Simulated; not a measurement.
## The (100) face of fcc Pt (8-atom slab): surface electronic structure

Wanted: the bands by layer, the work function or ionisation potential, and valence spectra of the (100) face of fcc Pt (8-atom slab). Spin–orbit coupling is left out of the bands unless a step names it.

Calculated with an electronic-structure code; DFT, PBEsol, plane-wave PAW, default files, scalar-relativistic.

## 1. Starting point

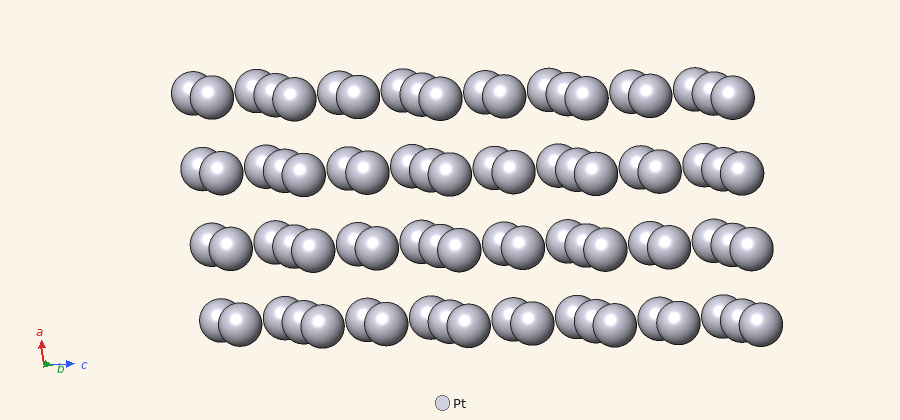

Start, viewed from the side, with the c axis across the page; platinum light grey. 3×2×1 cells are drawn. Some periodic images of atoms are drawn too.

The cell holds 8 atoms: 8 Pt. Cell: a = 2.773 Å, b = 3.922 Å, c = 29.726 Å, α = 90.0°, β = 90.0°, γ = 135.0°. It derives from Pt. How the cell was made: stoichiometric; both faces alike. Regions: L1, 1 atom (1 Pt); L2, 1 atom (1 Pt); L3, 1 atom (1 Pt); mid, 2 atoms (2 Pt); rest, 3 atoms (3 Pt). Vacuum lies along c.

## 2. Relaxing the atoms

Levels and vacuum steps follow bond lengths, so the atoms are relaxed first. 2 atoms are held to stand for the bulk.

input.yaml reads:

```yaml
crystal:
  lattice:
    - [2.7731313745, 0.0, 0.0]
    - [-2.7731313745, 2.7731313745, 0.0]
    - [0.0, 0.0, 29.7263]
  atoms:
    - { symbol: Pt, position: [1.0, 1.0, 0.730878044] }
    - { symbol: Pt, position: [1.0, 0.5, 0.664912889] }
    - { symbol: Pt, position: [1.0, 1.0, 0.598947733] }
    - { symbol: Pt, position: [1.0, 0.5, 0.532982578] }
    - { symbol: Pt, position: [1.0, 1.0, 0.467017422] }
    - { symbol: Pt, position: [1.0, 0.5, 0.401052267] }
    - { symbol: Pt, position: [1.0, 1.0, 0.335087111] }
    - { symbol: Pt, position: [1.0, 0.5, 0.269121956] }
kpoints:
  mp_grid: { grid: [16, 16, 1] }
scf:
  occupations: { method: fermi_dirac, width: 0.05 }
  n_extra_bands: 8
hamiltonian:
  xc: pbesol
  pseudopotentials: { kind: paw }
output:
  forces: true
  write_potential: true
  volumetric_format: []
relax:
  f_tol: 0.03
  max_steps: 45
  constraints: [{ sites: [3, 4] }]
```

On the command line:

```bash
> dft run input.yaml --threads 4 --pin off --max-ram 12288MiB --backend cpu --events-out ev --progress --plain --runs-dir out
```

Numbers of over 12 decimals in the logs are rounded to 6 here.

What it wrote:

```text
scf.n_extra_bands = 8 over 72 filled bands (N_el = 144.0): the run solves 80 bands
Engine: dft, x86_64-unknown-linux-gnu
Pseudopotentials: kind: paw
Pseudopotential: Pt, paw, valence charge 18, recommended cutoff 420 eV (normal), Pt.paw
Functional definition: PBEsol
  exchange = pbesol_x
  correlation = pbesol_c
Crystal: 8 atoms, lattice volume = 228.603 Å³
Basis set: ecut = 420 eV, 4559 PW (Γ), exchange–correlation on 40×54×400 points (8 copies of the dense FFT grid, shifted against one another)
Bands: 80, of which v1, the nominal top of the filled ones, is band 72 counted from 1 (71 counted from 0)
Symmetry: 16 space group operations
Space group: P4/nmm (ITA 129), of the structure as read, at distance tolerance 6.1e-5 Å
k-points: 45 of 256
Non-local potential: Pt, projectors of the file, l = 0: 3, l = 1: 2, l = 2: 2, l = 3: 1
PAW form: soft (Blöchl's): semilocal exchange-correlation on the pseudo side does not see the compensation charge
PAW frozen core: Pt, regenerated for the run's functional, and the local potential with it (the file was generated under x = pbe(κ = 0.804, μ = 0.219515), c = pbe(β = 0.066725))
PAW one-centre angular grid: Pt, 590 points (default); XC on 64 Gauss nodes
Initial density: superposition of atomic densities (neutral atoms: chi_scale 0, normalization atom), corrected by the library's trained network
Initial wavefunctions: pseudopotential atomic-orbital guess
Functional: x = pbesol(κ = 0.804, μ = 0.123457), c = pbesol(β = 0.046)
SCF iter   1: F=—  HF=-99068.636781 eV  |F-HF|=—  |Δ(HF+E_count)|=         —  Δρ=2.21e-2  dr2=2.34e1  ethr=1.77e-3  ⟨swp⟩=7.4  Hψ=15101  notcnv=0  defer=6
preconditioner: auto → LDOS  [metal: Δε(μ)=0.003 eV  Ē_g=5.472 eV  σ=0.050 eV  W_gap=0.01  n_scr=66 (ndim 8)  ℏωp=22.0 eV  f_vac=0.432  D(μ)=15.64/eV (n_scr^D=184)  β→1.0]
SCF iter   2: F=—  HF=-99068.420842 eV  |F-HF|=—  |Δ(HF+E_count)|=   2.16e-1  Δρ=6.94e-3  dr2=6.22e-1  ethr=1.77e-3  ⟨swp⟩=2.0  Hψ=4531  notcnv=0  defer=38
SCF iter   3: F=—  HF=-99068.413882 eV  |F-HF|=—  |Δ(HF+E_count)|=   6.96e-3  Δρ=3.48e-3  dr2=9.27e-2  ethr=4.32e-4  ⟨swp⟩=2.0  Hψ=4721  notcnv=0  defer=38
SCF iter   4: F=—  HF=-99068.404573 eV  |F-HF|=—  |Δ(HF+E_count)|=   9.31e-3  Δρ=8.46e-4  dr2=5.10e-3  ethr=6.44e-5  ⟨swp⟩=2.0  Hψ=5257  notcnv=0  defer=38
SCF iter   5: F=—  HF=-99068.403781 eV  |F-HF|=—  |Δ(HF+E_count)|=   7.92e-4  Δρ=4.96e-4  dr2=2.66e-3  ethr=3.54e-6  ⟨swp⟩=2.4  Hψ=5425  notcnv=0  defer=38
SCF iter   6: F=—  HF=-99068.403695 eV  |F-HF|=—  |Δ(HF+E_count)|=   8.61e-5  Δρ=2.98e-4  dr2=1.15e-3  ethr=1.85e-6  ⟨swp⟩=1.0  Hψ=3564  notcnv=0  defer=38
SCF iter   7: F=—  HF=-99068.403660 eV  |F-HF|=—  |Δ(HF+E_count)|=   3.56e-5  Δρ=1.09e-4  dr2=1.07e-4  ethr=7.99e-7  ⟨swp⟩=1.3  Hψ=3762  notcnv=0  defer=38
SCF iter   8: F=-99068.403656 eV  HF=-99068.403661 eV  |F-HF|=5.30e-6  |Δ(HF+E_count)|=   1.25e-6  Δρ=3.01e-5  dr2=6.88e-6  ethr=1.56e-8  ⟨swp⟩=12.0  Hψ=36151  notcnv=0
SCF 1 converged in 8 iterations: F = -99068.403656 eV  dr2 = 6.88e-6
  greatest PAW one-centre occupation: 1.000 electrons in one spin orbital (limit 2), on the Pt atom at site 5 (counted from 0), in its partial waves of l = 0
relax step   1: F+E_penalty+E_count = -99068.40365567 eV  Δ(F+E_penalty+E_count) = +0.000e0 eV  max|allowed force component| = 4.506e-1 eV/Å  Δτ_max = 0.0000 Å  (8 SCF iters, dr2 threshold 2.25e-5 eV, accepted)
Initial density: handed on by an earlier stage of this run
Initial wavefunctions: those handed on with the density
SCF iter   1: F=—  HF=-99068.489782 eV  |F-HF|=—  |Δ(HF+E_count)|=         —  Δρ=1.70e-2  dr2=5.23e0  ethr=3.10e-3  ⟨swp⟩=4.7  Hψ=8645  notcnv=0  defer=16
preconditioner: auto → LDOS  [metal: Δε(μ)=0.005 eV  Ē_g=5.661 eV  σ=0.050 eV  W_gap=0.02  n_scr=66 (ndim 8)  ℏωp=22.0 eV  f_vac=0.443  D(μ)=14.60/eV (n_scr^D=168)  β→1.0]
SCF iter   2: F=—  HF=-99068.432058 eV  |F-HF|=—  |Δ(HF+E_count)|=   5.77e-2  Δρ=5.93e-3  dr2=3.79e-1  ethr=3.10e-3  ⟨swp⟩=2.0  Hψ=4611  notcnv=0  defer=38
SCF iter   3: F=—  HF=-99068.405657 eV  |F-HF|=—  |Δ(HF+E_count)|=   2.64e-2  Δρ=4.61e-3  dr2=1.00e-1  ethr=2.63e-4  ⟨swp⟩=3.1  Hψ=6882  notcnv=0  defer=43
SCF iter   4: F=—  HF=-99068.388191 eV  |F-HF|=—  |Δ(HF+E_count)|=   1.75e-2  Δρ=9.90e-4  dr2=8.96e-3  ethr=6.95e-5  ⟨swp⟩=2.0  Hψ=5652  notcnv=0  defer=43
SCF iter   5: F=—  HF=-99068.387248 eV  |F-HF|=—  |Δ(HF+E_count)|=   9.44e-4  Δρ=6.62e-4  dr2=3.77e-3  ethr=6.22e-6  ⟨swp⟩=2.0  Hψ=4792  notcnv=0  defer=43
SCF iter   6: F=—  HF=-99068.387159 eV  |F-HF|=—  |Δ(HF+E_count)|=   8.84e-5  Δρ=2.87e-4  dr2=7.31e-4  ethr=2.62e-6  ⟨swp⟩=1.6  Hψ=4179  notcnv=0  defer=43
SCF iter   7: F=—  HF=-99068.387113 eV  |F-HF|=—  |Δ(HF+E_count)|=   4.59e-5  Δρ=9.85e-5  dr2=9.41e-5  ethr=5.07e-7  ⟨swp⟩=2.0  Hψ=4598  notcnv=0  defer=43
SCF iter   8: F=-99068.387109 eV  HF=-99068.387113 eV  |F-HF|=3.83e-6  |Δ(HF+E_count)|=   3.85e-7  Δρ=3.41e-5  dr2=6.27e-6  ethr=8.81e-9  ⟨swp⟩=12.0  Hψ=35788  notcnv=0
SCF 2 converged in 8 iterations: F = -99068.387109 eV  dr2 = 6.27e-6
  greatest PAW one-centre occupation: 1.000 electrons in one spin orbital (limit 2), on the Pt atom at site 6 (counted from 0), in its partial waves of l = 0
relax step   2: F+E_penalty+E_count = -99068.38710918 eV  Δ(F+E_penalty+E_count) = +1.655e-2 eV  max|allowed force component| = 6.374e-1 eV/Å  Δτ_max = 0.1755 Å  (8 SCF iters, dr2 threshold 1.27e-5 eV, rejected (line search))
iter 1 solved again at ethr=5.63e-4 eV; its pass at ethr=3.10e-3 eV (dr2=8.11e-1 eV) is discarded
SCF iter   1: F=—  HF=-99068.456105 eV  |F-HF|=—  |Δ(HF+E_count)|=         —  Δρ=7.59e-3  dr2=8.80e-1  ethr=5.63e-4  ⟨swp⟩=1.4  Hψ=11955  notcnv=0  defer=39
eigensolver tolerance schedule calibrated: the retry pair's looser diagonalisation under-reported the residual by θ = 0.08 (0.11/decade); ethr = c·dr2/N_el runs at the constant in force after the calibration composes with the one it found (an armed cap, an earlier calibration), c = 8.8e-2
preconditioner: auto → LDOS  [metal: Δε(μ)=0.001 eV  Ē_g=5.583 eV  σ=0.050 eV  W_gap=0.01  n_scr=66 (ndim 8)  ℏωp=22.0 eV  f_vac=0.438  D(μ)=17.30/eV (n_scr^D=210)  β→1.0]
SCF iter   2: F=—  HF=-99068.446707 eV  |F-HF|=—  |Δ(HF+E_count)|=   9.40e-3  Δρ=3.06e-3  dr2=1.34e-1  ethr=5.38e-4  ⟨swp⟩=2.0  Hψ=5211  notcnv=0  defer=39
SCF iter   3: F=—  HF=-99068.438727 eV  |F-HF|=—  |Δ(HF+E_count)|=   7.98e-3  Δρ=2.09e-3  dr2=2.90e-2  ethr=8.20e-5  ⟨swp⟩=2.5  Hψ=5983  notcnv=0  defer=41
SCF iter   4: F=—  HF=-99068.434864 eV  |F-HF|=—  |Δ(HF+E_count)|=   3.86e-3  Δρ=4.79e-4  dr2=1.57e-3  ethr=1.77e-5  ⟨swp⟩=2.6  Hψ=5757  notcnv=0  defer=41
SCF iter   5: F=—  HF=-99068.434800 eV  |F-HF|=—  |Δ(HF+E_count)|=   6.38e-5  Δρ=2.63e-4  dr2=5.90e-4  ethr=9.59e-7  ⟨swp⟩=2.3  Hψ=5340  notcnv=0  defer=41
SCF iter   6: F=—  HF=-99068.434813 eV  |F-HF|=—  |Δ(HF+E_count)|=   1.30e-5  Δρ=1.34e-4  dr2=1.63e-4  ethr=3.61e-7  ⟨swp⟩=1.1  Hψ=3565  notcnv=0  defer=41
SCF iter   7: F=—  HF=-99068.434815 eV  |F-HF|=—  |Δ(HF+E_count)|=   2.74e-6  Δρ=6.14e-5  dr2=4.19e-5  ethr=9.99e-8  ⟨swp⟩=1.3  Hψ=3801  notcnv=0  defer=41
SCF iter   8: F=—  HF=-99068.434150 eV  |F-HF|=—  |Δ(HF+E_count)|=   6.65e-4  Δρ=1.19e-5  dr2=9.04e-7  ethr=2.56e-8  ⟨swp⟩=1.8  Hψ=4094  notcnv=0  defer=41
SCF iter   9: F=—  HF=-99068.434150 eV  |F-HF|=—  |Δ(HF+E_count)|=   3.91e-7  Δρ=6.96e-6  dr2=3.02e-7  ethr=5.53e-10  ⟨swp⟩=2.5  Hψ=5676  notcnv=0  defer=41
SCF iter  10: F=-99068.434150 eV  HF=-99068.434150 eV  |F-HF|=5.25e-8  |Δ(HF+E_count)|=   4.34e-8  Δρ=4.34e-6  dr2=8.37e-8  ethr=6.11e-11  ⟨swp⟩=9.0  Hψ=29046  notcnv=0
SCF 3 converged in 10 iterations: F = -99068.434150 eV  dr2 = 8.37e-8
relax step   3: F+E_penalty+E_count = -99068.43415041 eV  Δ(F+E_penalty+E_count) = -3.049e-2 eV  max|allowed force component| = 6.432e-2 eV/Å  Δτ_max = 0.0875 Å  (10 SCF iters, accepted)
SCF iter   1: F=—  HF=-99068.435494 eV  |F-HF|=—  |Δ(HF+E_count)|=         —  Δρ=7.44e-4  dr2=1.32e-2  ethr=3.22e-5  ⟨swp⟩=2.1  Hψ=5456  notcnv=0  defer=41
preconditioner: auto → LDOS  [metal: Δε(μ)=0.007 eV  Ē_g=5.567 eV  σ=0.050 eV  W_gap=0.04  n_scr=66 (ndim 8)  ℏωp=22.0 eV  f_vac=0.437  D(μ)=17.13/eV (n_scr^D=210)  β→1.0]
SCF iter   2: F=—  HF=-99068.435400 eV  |F-HF|=—  |Δ(HF+E_count)|=   9.37e-5  Δρ=2.41e-4  dr2=1.13e-3  ethr=9.15e-6  ⟨swp⟩=1.1  Hψ=4323  notcnv=0  defer=41
SCF iter   3: F=—  HF=-99068.435348 eV  |F-HF|=—  |Δ(HF+E_count)|=   5.26e-5  Δρ=1.72e-4  dr2=3.01e-4  ethr=7.84e-7  ⟨swp⟩=2.4  Hψ=5350  notcnv=0  defer=41
SCF iter   4: F=—  HF=-99068.435326 eV  |F-HF|=—  |Δ(HF+E_count)|=   2.19e-5  Δρ=4.78e-5  dr2=1.58e-5  ethr=2.09e-7  ⟨swp⟩=2.0  Hψ=4979  notcnv=0  defer=41
SCF iter   5: F=—  HF=-99068.434660 eV  |F-HF|=—  |Δ(HF+E_count)|=   6.66e-4  Δρ=2.69e-5  dr2=7.33e-6  ethr=1.10e-8  ⟨swp⟩=2.0  Hψ=4978  notcnv=0  defer=41
SCF iter   6: F=—  HF=-99068.434661 eV  |F-HF|=—  |Δ(HF+E_count)|=   1.02e-6  Δρ=1.26e-5  dr2=1.23e-6  ethr=5.09e-9  ⟨swp⟩=1.2  Hψ=3574  notcnv=0  defer=41
SCF iter   7: F=—  HF=-99068.434661 eV  |F-HF|=—  |Δ(HF+E_count)|=  8.44e-10  Δρ=4.15e-6  dr2=1.81e-7  ethr=8.55e-10  ⟨swp⟩=1.7  Hψ=4085  notcnv=0  defer=41
SCF iter   8: F=-99068.434661 eV  HF=-99068.434661 eV  |F-HF|=3.10e-9  |Δ(HF+E_count)|=   4.73e-8  Δρ=1.09e-6  dr2=4.78e-9  ethr=6.94e-11  ⟨swp⟩=10.3  Hψ=27082  notcnv=0
SCF 4 converged in 8 iterations: F = -99068.434661 eV  dr2 = 4.78e-9
relax step   4: F+E_penalty+E_count = -99068.43466103 eV  Δ(F+E_penalty+E_count) = -5.106e-4 eV  max|allowed force component| = 2.475e-3 eV/Å  Δτ_max = 0.0064 Å  (8 SCF iters, accepted)
NSCF: frozen V_eff on 45 k-points
the band table was solved once a step of the walk had ended and its energy, with any forces and stress, was formed, with the checks that follow a solve (15111 applications of the Hamiltonian). They found nothing against the state; the energy, forces and stress were not computed again (output.eigenvalues in the input reference)
WARN: The output density's exchange-correlation potential varies sharply where the density is thin. Do not read a vacuum level from v_tot or v_xc, or from such a field of the output density. On a cell that repeats whose density bears no net charge and no dipole along the vacuum's axis use v_es (v_loc + v_h of the components); under efield.dipole_correction with no amplitude use v_es + v_field, which holds any externa [...]
SCF converged after 8 iterations
Free energy (F): -99068.434661 eV
Harris-Foulkes:  -99068.434661 eV  (|F-HF|=3.10e-9)
Internal energy: -99068.298602 eV  (E = F + TS)
E sigma→0 (E₀):  -99068.366632 eV
Entropy (-TS):   -0.136059 eV (-17.007 meV/atom)
Fermi energy:    9.498868 eV
--- Per-component energies (eV) ---
  E_band       = -3009.518701
  E_kinetic    = 5100.667278
  E_local      = -289009.574392  (includes V_loc(G=0)·N_el)
  E_nonlocal   = 1625.235449
  E_hartree    = 142009.278157
  E_xc         = -2079.943559
  E_vxc        = -2415.507923  (∫ρ·V_xc dr)
  E_paw        = -74531.138884  (= ΣΔE_a)
  E_vpaw       = -2328.894417  (= ΣTr[D̂ρ^β])
  E_aug_tail   = 0.001504  (compensation charges beyond the density's cutoff)
  E_ewald      = 117814.879995
  E_core_change = 2.295849  (= ΣΔE_core)
  E_smearing   = -0.136059  (= −TS)
  E_closure    = -0.000000  (closes the sum)
  Σ components = -99068.434661   (vs F -99068.434661, Δ=0.00e0)
--- Forces (eV/Å), atoms counted from 1 ---
  atom   1  Pt     0.00000000    -0.00000000     0.00064509
  atom   2  Pt     0.00000000     0.00000000     0.00247527
  atom   3  Pt     0.00000000     0.00000000    -0.00210712
  atom   4  Pt     0.00000000     0.00000000     0.00210363
  atom   5  Pt     0.00000000     0.00000000    -0.00210363
  atom   6  Pt     0.00000000    -0.00000000     0.00210712
  atom   7  Pt     0.00000000    -0.00000000    -0.00247527
  atom   8  Pt     0.00000000    -0.00000000    -0.00064509
  max |Σ_I F_I| component: 8.67e-19 eV/Å
--- Band table (eV; the first three rows and the last of 45) ---
  k-point 0: bands = [... 68 lower, 8.8867, 8.8867, 8.9654, 9.1955, 9.3101, 9.5445, 9.5445, 9.5729, ... 4 higher]
  k-point 1: bands = [... 68 lower, 8.6070, 8.6959, 9.1266, 9.1952, 9.2504, 9.2581, 9.4972, 9.5218, ... 4 higher]
  k-point 2: bands = [... 68 lower, 8.4971, 8.5970, 8.7318, 9.0068, 9.1775, 9.3608, 9.4709, 9.5260, ... 4 higher]
  k-point 44: bands = [... 68 lower, 10.0098, 10.0098, 10.5051, 10.5051, 11.9008, 11.9008, 13.3630, 13.3630, ... 4 higher]
--- Relaxed structure (4 steps of the walk, 3 accepted, 0 SCFs on fresh bases) ---
  F+E_penalty+E_count = -99068.43466103 eV   max|allowed force component| = 2.475e-3 eV/Å
  atoms:
    - { symbol: Pt, position: [1.0, 1.0, 0.728152] }
    - { symbol: Pt, position: [1.0, 0.5, 0.664279] }
    - { symbol: Pt, position: [1.0, 1.0, 0.598808] }
    - { symbol: Pt, position: [1.0, 0.5, 0.532982578] }
    - { symbol: Pt, position: [1.0, 1.0, 0.467017422] }
    - { symbol: Pt, position: [1.0, 0.5, 0.401192] }
    - { symbol: Pt, position: [1.0, 1.0, 0.335721] }
    - { symbol: Pt, position: [1.0, 0.5, 0.271848] }
```

Wall time 36 s (4 threads of Intel Xeon Platinum 8375C at 2.90GHz (Ice Lake), shared host); peak memory 1.1 GiB.

Relaxation path:

```
step  energy less that of the first step (eV)  largest force component (eV/Å)
   1                                   0.0000                          0.4506
   2                                   0.0165                          0.6374
   3                                  -0.0305                          0.0643
   4                                  -0.0310                          0.0025
```

Relaxation step 2 was tried and not accepted.

The run keeps the 16 symmetry operations that it works with, so distortions that break them were not tested.

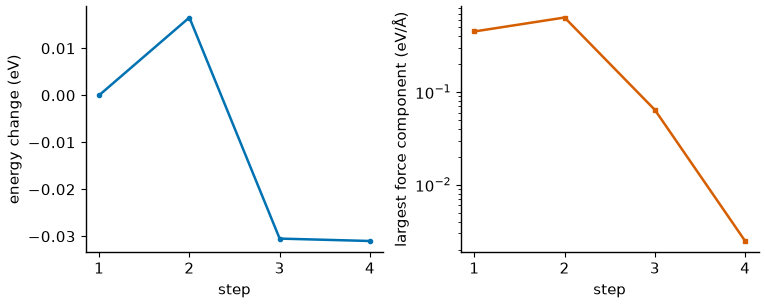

Energy and largest force along the relaxation.

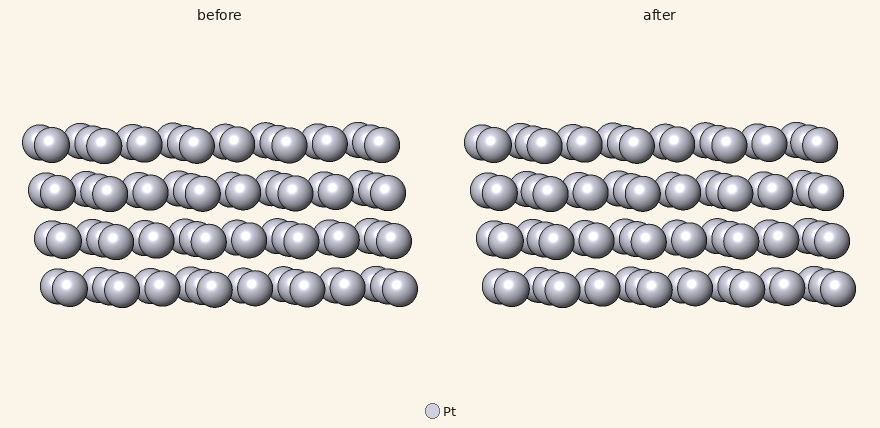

Before and after, at one scale.

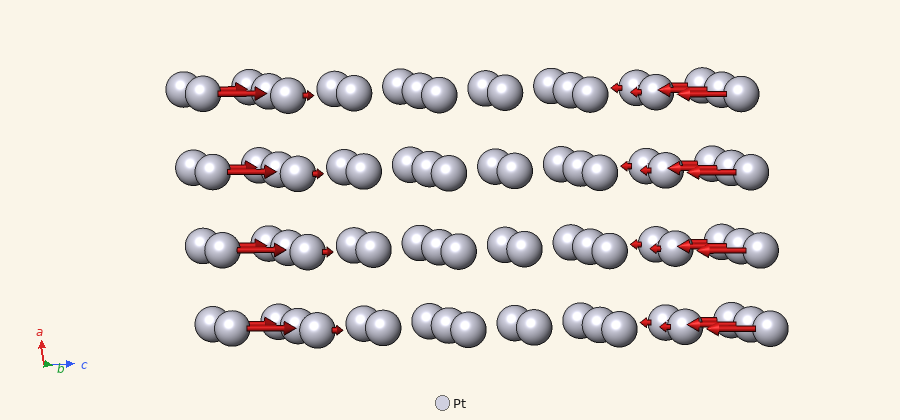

Displacements in the relaxation, exaggerated; the longest in the cell stands for 0.08 Å. 3×2×1 cells are drawn. Some periodic images of atoms are drawn too.

The atoms that moved most (Å):

| atom | dx | dy | dz | length |
| --- | --- | --- | --- | --- |
| Pt8 | 0.000 | 0.000 | 0.081 | 0.081 |
| Pt1 | 0.000 | 0.000 | -0.081 | 0.081 |
| Pt7 | 0.000 | 0.000 | 0.019 | 0.019 |
| Pt2 | 0.000 | 0.000 | -0.019 | 0.019 |

This step gave:

| Quantity | Value |
| --- | --- |
| free energy | -99068.4347 eV |
| energy at zero smearing | -99068.3666 eV |
| smearing term TS | 0.1361 eV |
| Fermi energy | 9.499 eV |
| symmetry operations | 16 |
| work function, upper face | 5.796 eV |
| work function, lower face | 5.796 eV |

The relaxation ends 3.9 meV an atom lower, with a largest force component of 0.0025 eV/Å on the free atoms.

[end of part 1 of 2]

[Logs are printed without paths, hosts, clocks, repeated set-up lines and the standing remarks that a program may print on its own settings, such as how far it seeks lower states.]

[Hosts, paths, dates, database ids (printed as entryN), source tags and the programs' standing remarks are cut or masked in the printed files.]

[Maps of the electrostatic potential energy from the program leave out the sawtooth potential of an applied field or a dipole correction, so their vacuum need not be flat; work functions include it.]
